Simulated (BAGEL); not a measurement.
**CH4O (methanol) at HF/STO-3G (density fitting with qzvpp-jkfit)**

Aim: the energy change on altering one bond length of CH4O (methanol) at HF/STO-3G (density fitting with qzvpp-jkfit), from 2 runs. 

The calculation is run with BAGEL 1.2.2.

**Experimental background.**

From NIST CCCBDB, for the gas: dipole moment 1.7 D.

The session ends by setting its results against them.

### 1 The molecule

CH4O: 6 atoms, total charge 0, spin state singlet. As SMILES, `CO`. Geometry: relaxed at PBE0-D4/def2-TZVP.

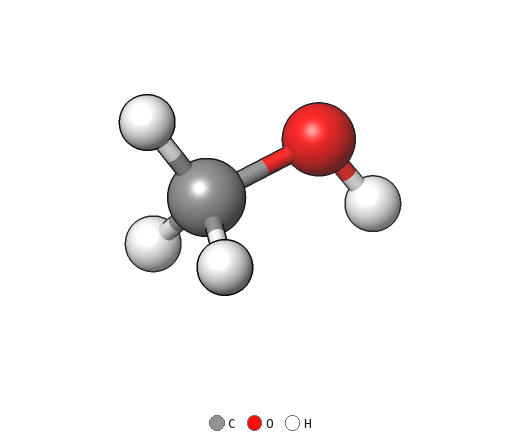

The structure, seen from a chosen angle (carbon grey, oxygen red, hydrogen white).

### 2 A single-point energy at HF/STO-3G (density fitting with qzvpp-jkfit)

hf.json reads:

```json
{ "bagel" : [

{
  "title" : "molecule",
  "basis" : "sto-3g",
  "df_basis" : "qzvpp-jkfit",
  "angstrom" : true,
  "geometry" : [
    { "atom" : "C", "xyz" : [   -0.088400,   -0.207400,   -0.275700 ] },
    { "atom" : "O", "xyz" : [   -0.165000,    0.316500,    1.030100 ] },
    { "atom" : "H", "xyz" : [   -0.864700,   -0.968400,   -0.360900 ] },
    { "atom" : "H", "xyz" : [    0.878800,   -0.683600,   -0.479200 ] },
    { "atom" : "H", "xyz" : [   -0.272700,    0.554400,   -1.043400 ] },
    { "atom" : "H", "xyz" : [    0.512100,    0.988500,    1.129100 ] }
  ]
},
{ "title" : "hf", "charge" : 0 },
{ "title" : "print", "file" : "orbitals.molden", "orbitals" : true }

]}
```

The run is started by

```sh
$ BAGEL_NUM_THREADS=1 BAGEL hf.json > hf.out
```

Log:

```text
* using 1 threads per process

  ===============================================================
  ===============================================================

  *** Geometry ***

  { "atom" : "C", "xyz" : [     -0.167052,     -0.391929,     -0.520997 ] },
  { "atom" : "O", "xyz" : [     -0.311805,      0.598098,      1.946607 ] },
  { "atom" : "H", "xyz" : [     -1.634046,     -1.830011,     -0.682002 ] },
  { "atom" : "H", "xyz" : [      1.660691,     -1.291817,     -0.905557 ] },
  { "atom" : "H", "xyz" : [     -0.515328,      1.047664,     -1.971740 ] },
  { "atom" : "H", "xyz" : [      0.967729,      1.867994,      2.133690 ] },

  Number of auxiliary basis functions:      224

  Since a DF basis is specified, we compute 2- and 3-index integrals:
    o Being stored without compression. Storage requirement is 0.000 GB

  Number of basis functions:       14
  Number of electrons      :       18

    * METHOD: MOLECULE                             0.03

  *** RHF ***

  === Nuclear Repulsion ===
    40.4580026066

      * DIIS with orbital gradients will be used.

  === RHF iteration (sto-3g) ===
      0       -113.50117189          0.02758710           0.00
      1       -113.54464494          0.00616477           0.00
      2       -113.54685882          0.00119321           0.00
      3       -113.54700061          0.00011270           0.00
      4       -113.54700195          0.00003023           0.00
      5       -113.54700206          0.00000335           0.00
      6       -113.54700206          0.00000089           0.00
      7       -113.54700206          0.00000013           0.00
      8       -113.54700206          0.00000003           0.00
      9       -113.54700206          0.00000000           0.00
    * SCF iteration converged.

    * Permanent dipole moment:
           (   -0.395798,    -0.192295,     0.382017) a.u.

    * METHOD: HF                                   0.04

    * METHOD: PRINT                                0.00

  ===============================================================
```

It took 0.22 s on 1 thread of Arm Neoverse V2, shared host.

### 3 The distorted shape at the same level

job.json reads:

```json
{ "bagel": [

{
  "title": "molecule",
  "basis": "sto-3g",
  "df_basis": "qzvpp-jkfit",
  "angstrom": true,
  "geometry": [
    { "atom": "C", "xyz": [   -0.291520,   -0.408990,   -0.305399 ] },
    { "atom": "O", "xyz": [   -0.368120,    0.114910,    1.000401 ] },
    { "atom": "H", "xyz": [   -1.067820,   -1.169990,   -0.390599 ] },
    { "atom": "H", "xyz": [    0.675680,   -0.885190,   -0.508899 ] },
    { "atom": "H", "xyz": [   -0.475820,    0.352810,   -1.073099 ] },
    { "atom": "H", "xyz": [    0.512100,    0.988500,    1.129100 ] }
  ]
},
{ "title": "hf" },
{ "title": "print", "file": "orbitals.molden", "orbitals": true }

]}
```

The run is started by

```sh
$ BAGEL_NUM_THREADS=1 BAGEL job.json > job.out
```

Log:

```text
* using 1 threads per process

  ===============================================================
  ===============================================================

  *** Geometry ***

  { "atom" : "C", "xyz" : [     -0.550893,     -0.772879,     -0.577120 ] },
  { "atom" : "O", "xyz" : [     -0.695646,      0.217148,      1.890484 ] },
  { "atom" : "H", "xyz" : [     -2.017887,     -2.210961,     -0.738125 ] },
  { "atom" : "H", "xyz" : [      1.276850,     -1.672767,     -0.961680 ] },
  { "atom" : "H", "xyz" : [     -0.899169,      0.666714,     -2.027863 ] },
  { "atom" : "H", "xyz" : [      0.967729,      1.867994,      2.133690 ] },

  Number of auxiliary basis functions:      224

  Since a DF basis is specified, we compute 2- and 3-index integrals:
    o Being stored without compression. Storage requirement is 0.000 GB

  Number of basis functions:       14
  Number of electrons      :       18

    * METHOD: MOLECULE                             0.03

  *** RHF ***

  === Nuclear Repulsion ===
    39.2323084657

      * DIIS with orbital gradients will be used.

  === RHF iteration (sto-3g) ===
      0       -113.44004842          0.03226038           0.00
      1       -113.49448619          0.00925729           0.00
      2       -113.49892915          0.00131570           0.00
      3       -113.49910433          0.00006749           0.00
      4       -113.49910483          0.00001768           0.00
      5       -113.49910486          0.00000346           0.00
      6       -113.49910486          0.00000083           0.00
      7       -113.49910486          0.00000012           0.00
      8       -113.49910486          0.00000004           0.00
      9       -113.49910486          0.00000001           0.00
     10       -113.49910486          0.00000000           0.00
    * SCF iteration converged.

    * Permanent dipole moment:
           (   -0.327394,    -0.121957,     0.397295) a.u.

    * METHOD: HF                                   0.04

    * METHOD: PRINT                                0.00

  ===============================================================
```

It took 0.22 s on 1 thread of Arm Neoverse V2, shared host.

### 4 Summary of results

Level: HF/STO-3G (density fitting with qzvpp-jkfit).

| quantity | value |
| --- | --- |
| first shape: total energy | -113.54700 Eh |
| first shape: dipole moment | 1.48 D |
| first shape: HOMO energy | -9.68 eV |
| first shape: LUMO energy | 16.04 eV |
| first shape: HOMO–LUMO gap | 25.72 eV |
| distorted shape: total energy | -113.49910 Eh |
| distorted shape: dipole moment | 1.34 D |
| distorted shape: HOMO energy | -9.63 eV |
| distorted shape: LUMO energy | 10.81 eV |
| distorted shape: HOMO–LUMO gap | 20.44 eV |
| energy change with the O2–H6 bond stretched from 0.959 to 1.247 Å | 1.303 eV |

What this shows: With the O2–H6 bond stretched from 0.959 to 1.247 Å the energy rises by 1.30 eV (126 kJ/mol). The first shape isn't relaxed at this level, so the change isn't measured from a minimum. The measured dipole moment is 1.70 D (NIST CCCBDB); the computed value is 0.22 D (13 %) too low.
